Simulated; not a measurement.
# Bands by layer and vacuum level of bilayer YCl, part 3 of 4

Wanted: the bands by layer, the work function or ionisation potential, and valence spectra of bilayer YCl.

DFT, LDA, plane-wave PAW, default files, scalar-relativistic (the session's first sound run).

So far, work function, upper face (eV): step 3 (relaxation) 5.00.

## (4) Bands by layer (continued)

Peaks of A(k,E) at the labelled points: for each region the eleven nearest the zero at most, each over 6 % of that point's highest, and the highest may be left out; weight and spread sum the levels within three half widths or 0.3 eV, so near peaks share levels. Peaks of the spectral function, the first 40 of 76 rows:

```csv
point,weight on,E (eV),A (1/eV),weight near the peak,rms spread of levels (eV)
K,total,-5.8,4.789,3,0.126
K,total,-5.48,11.61,5,0.096
K,total,-5.12,8.539,3,0.082
K,total,-4.66,7.865,4,0.123
K,total,-4.44,7.555,4,0.123
K,total,-0.48,6.836,2,0
K,total,0.06,12.97,4,0.003
K,total,2.48,8.401,4,0.121
K,total,2.92,7.16,3,0.14
K,top,-5.44,3.416,1.016,0.029
K,top,-5.12,3.53,0.995,0.021
K,top,-4.68,3.367,1.002,0.016
K,top,-0.48,1.707,0.499,0
K,top,0.06,3.243,0.999,0.003
K,top,2.48,3.052,1.001,0.053
K,top,2.92,1.759,0.553,0.09
K,middle,-5.8,3.976,2.828,0.127
K,middle,-5.54,6.837,3.853,0.187
K,middle,-5.3,4.038,2.916,0.127
K,middle,-4.42,6.204,1.922,0.01
K,middle,-0.48,0.961,0.272,0
K,middle,0.06,2.352,0.727,0.003
K,middle,2.3,2.276,0.698,0.053
K,middle,2.64,2.306,1.219,0.159
K,middle,2.92,2.065,1.157,0.148
Γ,total,-6.24,3.372,1,0
Γ,total,-5.52,6.263,2,0.024
Γ,total,-4.88,3.594,1,0
Γ,total,-3.78,20.23,8,0.085
Γ,total,-2.04,3.658,2,0.144
Γ,total,-1.76,3.653,2,0.144
Γ,total,-0.5,3.822,2,0.113
Γ,total,-0.28,3.835,2,0.113
Γ,total,1.86,13.8,6,0.111
Γ,total,2.44,12.38,4,0.027
Γ,top,-5.52,2.89,0.95,0.024
Γ,top,-3.78,6.277,2,0.015
Γ,top,-2.04,0.871,0.515,0.143
Γ,top,-1.76,1.011,0.515,0.143
Γ,top,-0.5,0.996,0.491,0.112
```

The DOS has structure finer than the step of the table below, so its rows give means over 2 eV, whole bins alone (the curve runs from -24.7 to 2.73 eV). Peaks (eV: height): total -22.4: 47.8, -16.1: 21.8, -4.8: 16.1, -4.4: 16.3; Cl 3p -5.9: 7.53, -4.8: 13.5, -4.4: 14.0; Y 4d -4.4: 1.68, 0.0: 9.83, 1.7: 4.84, 2.5: 9.13; Y 5s -16.2: 0.701, -4.9: 0.773, -1.5: 1.25, -0.2: 1.05; Y 5p* -16.1: 0.574, -4.8: 0.231, 0.0: 0.887, 2.5: 0.514.

* holds the states left over by the projection beside any projected weight of its own. Table of DOS by E, zero at the Fermi level; means over each step; values in states/eV/cell:

```csv
E (eV),total,Cl 3p,Y 4d,Y 5s,Y 5p*,Cl 3s,Y 4p
-22,12.0,0.0762,0.0977,0.0587,0,0.0754,11.7
-20,0,0,0,0,0,0,0
-18,0,0,0,1.6e-6,0,0,0
-16,4.00,0.00904,0.235,0.157,0.110,3.49,0
-14,0,0,0,0,0,0,0
-12,0,0,0,0,0,0,0
-10,0,0,0,0,0,0,0
-8,0,0,0,0,0,0,0
-6,4.57,3.79,0.479,0.216,0.0598,0.0228,0
-4,7.43,6.37,0.734,0.167,0.0911,0.0685,0
-2,1.02,0.191,0.310,0.446,0.0651,0.0112,0
0,4.84,0.308,3.90,0.350,0.258,0.0200,0
```

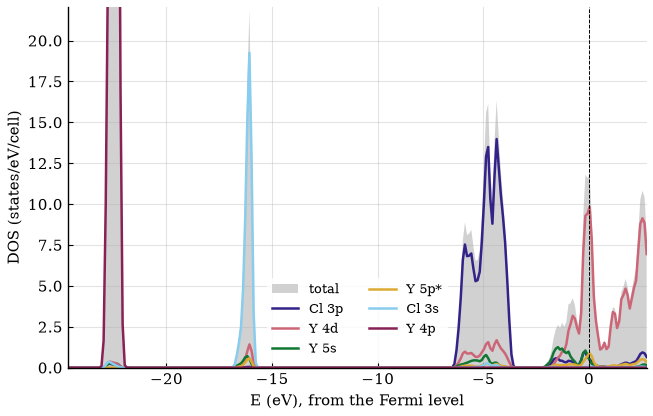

DOS, plotted against E. The peaks of deep states run off the scale.

Sums over each group's atoms; a table of it gives point samples, which can step over narrow peaks. The DOS of the group by E, zero at the Fermi level; 7 of 15 lines; values in states/eV:

```csv
E (eV),middle: Cl 3p,other layers: Y 4d,layer 1: Cl 3p,other layers: Cl 3p,layer 3: Y 4d,layer 2: Y 4d,other layers: Y 5s
-22.5,0.117,0.154,0.0570,0.0570,0.0772,0.0770,0.0949
-20.0,0,0,0,0,0,0,0
-17.5,0,0,0,0,0,0,0
-15.0,0,0,0,0,0,0,0
-12.5,0,0,0,0,0,0,0
-10.0,0,0,0,0,0,0,0
-7.5,0,0,0,0,0,0,0
-5.0,4.76,0.544,2.34,2.34,0.293,0.251,0.292
-2.5,0,0,0,0,0,0,7.6e-6
0.0,0.282,4.59,0.132,0.132,2.28,2.31,0.282
2.5,0.410,4.30,0.212,0.212,2.15,2.15,0.0750
```

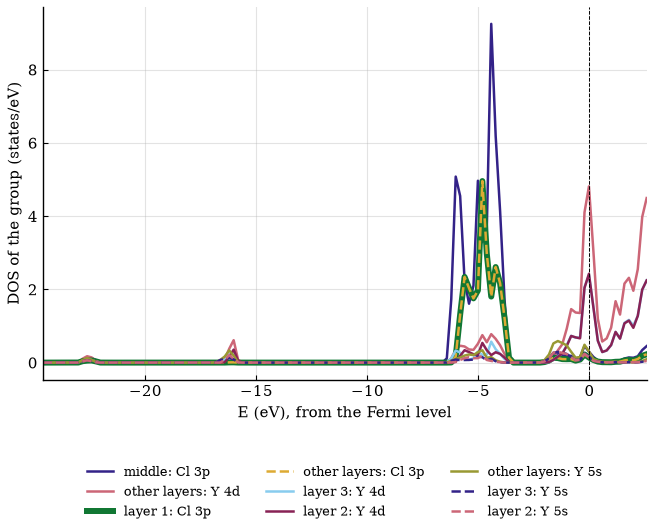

DOS of the group against E.

Simulated valence spectra by photon energy, shown to 13 eV, since a deeper line would dwarf them at some energies; the 100 % can be that line's tail at the edge; this run's widths, added to any smearing of the DOS itself: Gaussian 0.3 eV, Lorentzian 0.05 eV plus 0.08 an eV of depth. The intensity by binding energy, zero at the Fermi level; values in % of the maximum within 13 eV:

```csv
binding energy (eV),21.2 eV,60 eV,600 eV,1486.7 eV,8047.8 eV
0,30.2,7.60,32.8,42.9,48.5
2,3.57,3.50,4.60,6.60,20.7
4,64.8,61.4,65.1,66.4,56.2
6,31.7,27.7,34.1,38.7,42.1
8,1.64,1.95,2.61,4.20,10.3
10,0.566,1.25,1.99,4.21,13.5
12,-,1.77,2.83,6.54,23.0
```

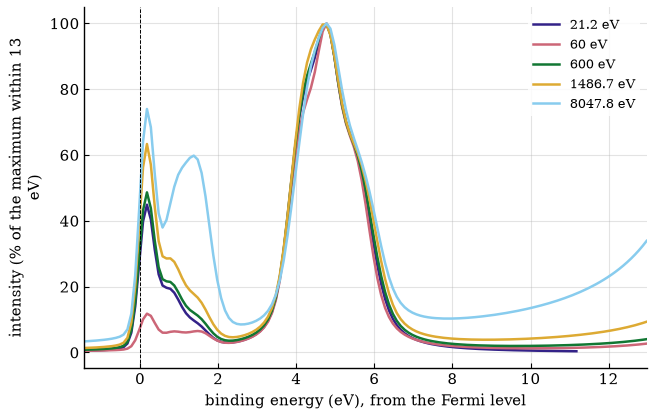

Intensity against binding energy.

Maxima picked by a test of local sharpness, so broad peaks and shoulders can be missing; peaks within 0.45 eV of a curve's cut are left out. Valence peaks, by row:

```csv
photon energy (eV),binding energy (eV),height (% of the maximum within 13 eV),main shell,its share (%)
21.2,4.75,100,Cl 3p,93.23
21.2,0.15,44.91,Y 4d,86.09
60,22.45,18.38,Y 4p,89.88
60,16.1,49.35,Cl 3s,98.48
60,4.75,100,Cl 3p,96.47
60,1.5,6.522,Cl 3p,78.84
60,0.2,11.91,Cl 3p,53.97
600,22.45,125.2,Y 4p,98.08
600,16.1,57.4,Cl 3s,92.23
600,4.75,100,Cl 3p,89.41
600,0.15,48.66,Y 4d,83.4
1487,22.45,370.6,Y 4p,98.84
1487,16.15,123.8,Cl 3s,91.22
1487,4.75,100,Cl 3p,82.65
1487,0.15,63.38,Y 4d,81.33
8048,22.45,1215,Y 4p,98.76
8048,16.15,488,Cl 3s,92.89
8048,4.8,100,Cl 3p,51.21
8048,1.35,59.81,Y 5s,77.8
8048,0.2,74.43,Y 5s,44.76
```

The planar mean, electrostatic potential oscillates, so the rows of the table below give means over windows of 2.39 Å about each position, cut where the curve ends. Its maxima inside the range that stand out by 2 % of the span (Å: eV): 8.3: -3.63, 10.7: 0.848, 13.1: -3.73, 15.2: 4.01, 17.3: -3.73, 19.7: 0.848, 22.0: -3.63. Its minima: 7.7: -7.11, 9.3: -13.6, 12.1: -13.6, 13.8: -7.27, 16.6: -7.27, 18.3: -13.6, 21.1: -13.6, 22.6: -7.11.

From the Fermi level. Planar mean, electrostatic potential against z; means over each step:

```csv
z (Å),"planar mean, electrostatic potential (eV)"
1.20,4.97
3.58,4.97
5.97,3.71
8.36,-7.80
10.75,-4.67
13.14,-7.54
15.53,-0.378
17.92,-8.23
20.31,-6.02
22.70,-3.53
25.09,4.86
27.48,4.97
29.87,4.97
```

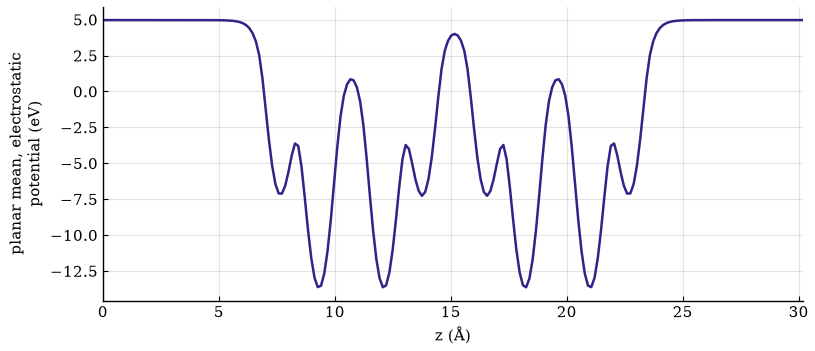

Planar mean, electrostatic potential against z.

The intensity has structure finer than the step of the table below, so its rows give means over 2.5 eV, whole bins alone (the curve runs from -24.7 to 1.43 eV). Peaks (eV: height): Cl K-beta -4.58: 99.9; Cl K-beta, E along x -4.38: 98.0; Cl K-beta, E along y -4.38: 98.0; Cl K-beta, E along z -4.78: 122; Cl L2,3 -16.18: 99.7.

Shapes are the site's partial DOS without matrix elements, which overweights lines from ligand s bands. The intensity by emission energy less the core level's binding energy, zero at the Fermi level; means over each step; values in % of the unpolarised maximum:

```csv
emission energy less the core level's binding energy (eV),Cl K-beta,"Cl K-beta, E along x","Cl K-beta, E along y","Cl K-beta, E along z","Cl L2,3",Y L-beta2
-22.5,0.586,0.546,0.546,0.668,2.46,2.26
-20.0,0.340,0.332,0.332,0.355,3.93,1.73
-17.5,0.373,0.361,0.361,0.395,34.3,3.86
-15.0,0.531,0.516,0.516,0.559,42.1,4.43
-12.5,0.869,0.864,0.864,0.879,4.18,2.05
-10.0,2.02,2.02,2.02,2.04,1.41,2.74
-7.5,11.8,11.9,11.9,11.5,0.791,8.98
-5.0,76.9,75.8,75.8,79.0,2.50,31.2
-2.5,16.5,18.1,18.1,13.3,0.669,30.4
0.0,4.98,4.33,4.33,6.07,0.489,68.9
```

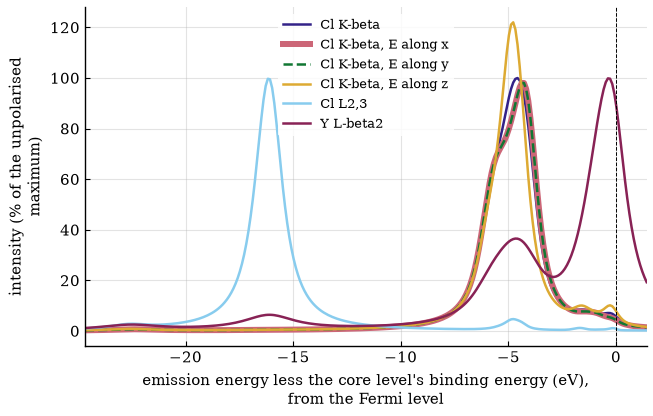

Intensity, plotted against emission energy less the core level's binding energy.

Broadened DOS, unweighted empty DOS against E, zero at the Fermi level; read off at these points:

```csv
E (eV),"broadened DOS, unweighted empty DOS (states/eV/cell)"
-0.93,1.4e-4
-0.72,0.00524
-0.42,0.274
-0.23,1.45
-0.03,3.65
0.07,4.46
0.17,4.65
0.28,4.22
0.47,2.66
0.78,1.81
0.97,2.33
1.18,3.02
1.48,3.98
1.68,4.58
1.98,5.25
2.17,6.52
```

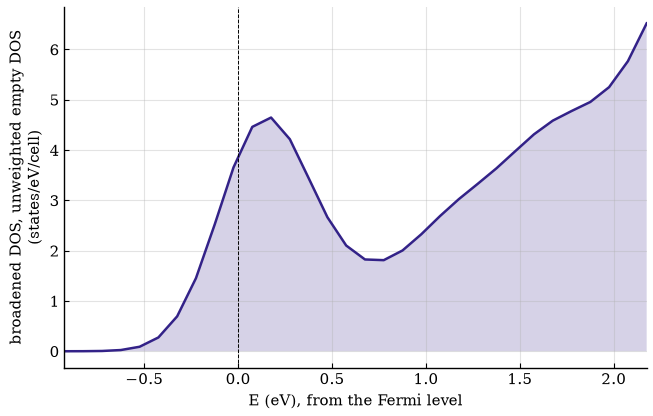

Broadened DOS, unweighted empty DOS, plotted against E.

The spectra weight each projected shell by its atomic cross section (Dirac–Hartree–Slater) and angular factor, for linear light with the analyser at 30° from the polarisation. Broadening, on top of any smearing of the DOS itself: a Gaussian of 0.3 eV and a Lorentzian of 0.05 eV plus 0.08 times the binding energy (full widths), Fermi edge at 300 K. Each atom is damped by exp[−depth/(λ cos θ)], θ = 75° from the normal, λ from the universal curve. Curves are cut 10 eV under the photon energy, above any shell that the free atom's threshold puts out of reach, or at the lower edge of the window: 11.2 eV at 21.2 eV, 24.7 eV at 60 eV, 24.7 eV at 600 eV, 24.7 eV at 1486.7 eV and 24.7 eV at 8047.8 eV. A star in tables and legends marks shells that hold the states left over by the projection (0.7 % of the filled ones), a stand-in for orbitals that the files don't project on. Dipole terms alone, which is rough above 3 keV; no background, satellites or final-state effects.

Share of each shell in the spectrum's area (%), by photon energy:

```csv
shell,21.2 eV,60 eV,600 eV,1486.7 eV,8047.8 eV
Cl 3s,0.0,30.9,16.8,16.5,21.8
Cl 3p,80.6,53.8,26.1,11.4,2.5
Y 5s,0.1,0.3,0.6,0.8,2.6
Y 4p,0.0,13.3,49.3,67.0,72.3
Y 4d,19.2,1.7,7.2,4.1,0.7
```

Regions along c: top from 19.6 to 26.7 Å, middle from 12.0 to 18.3 Å.

States with weight above 0.08 nearest the zero at K of the zone, within the window kept, -6.3 to 3.0 eV (levels that the program groups as degenerate share a row):

```csv
E (eV),"weight, total","weight, top","weight, middle"
-4.67,2.00,1.00,0.00
-4.42,2.00,0.00,1.92
-0.48,2.00,0.50,0.27
0.05,1.00,0.09,0.30
0.06,1.00,0.09,0.30
0.06,2.00,0.81,0.12
2.29,1.00,0.04,0.64
2.48,2.00,0.90,0.06
2.63,1.00,0.06,0.60
2.93,2.00,0.50,0.56
```

States with weight above 0.08 nearest the zero at Γ of the zone, within the window kept, -6.3 to 3.0 eV (levels that the program groups as degenerate share a row):

```csv
E (eV),"weight, total","weight, top","weight, middle"
-2.05,1.00,0.23,0.17
-1.76,1.00,0.28,0.17
-0.50,1.00,0.27,0.25
-0.27,1.00,0.22,0.29
1.60,1.00,0.23,0.35
1.66,1.00,0.26,0.29
1.84,2.00,0.46,0.60
1.88,2.00,0.53,0.51
2.41,2.00,0.54,0.54
2.46,2.00,0.47,0.61
```

States with weight above 0.08 nearest the zero at M of the zone, within the window kept, -6.3 to 3.0 eV (levels that the program groups as degenerate share a row):

```csv
E (eV),"weight, total","weight, top","weight, middle"
-0.90,1.00,0.22,0.25
-0.77,1.00,0.28,0.17
-0.25,1.00,0.25,0.21
-0.12,1.00,0.28,0.17
-0.04,1.00,0.28,0.17
-0.01,1.00,0.20,0.24
0.90,1.00,0.26,0.27
0.96,1.00,0.24,0.31
2.74,1.00,0.24,0.22
2.80,1.00,0.26,0.20
```

The largest force component on a free atom is 0.066 eV/Å. The relaxation held a dispersion term that this run leaves out, so the two needn't agree; the term doesn't enter the levels. The work function differs by 0.03 eV from that of the relaxation's coarser mesh, a measure of the mesh error. At the Fermi level the DOS is 11.69 states/eV a cell, and on the broadened curves Y 4d holds 83 % of the total there.

Run time: 17 s on 4 threads of Arm Neoverse V1, shared host (SCF, states at listed k-points, fields at the nuclei and DOS, LDA, YCl, 8 atoms, k-mesh 12×12×1, cutoff 420 eV).

[end of part 3 of 4]

[Logs are printed without paths, hosts, clocks, repeated set-up lines and the standing remarks that a program may print on its own settings, such as how far it seeks lower states.]

[Hosts, paths, dates, database ids (printed as entryN), source tags and the programs' standing remarks are cut or masked in the printed files.]

[Maps of the electrostatic potential energy from the program leave out the sawtooth potential of an applied field or a dipole correction, so their vacuum need not be flat; work functions include it.]
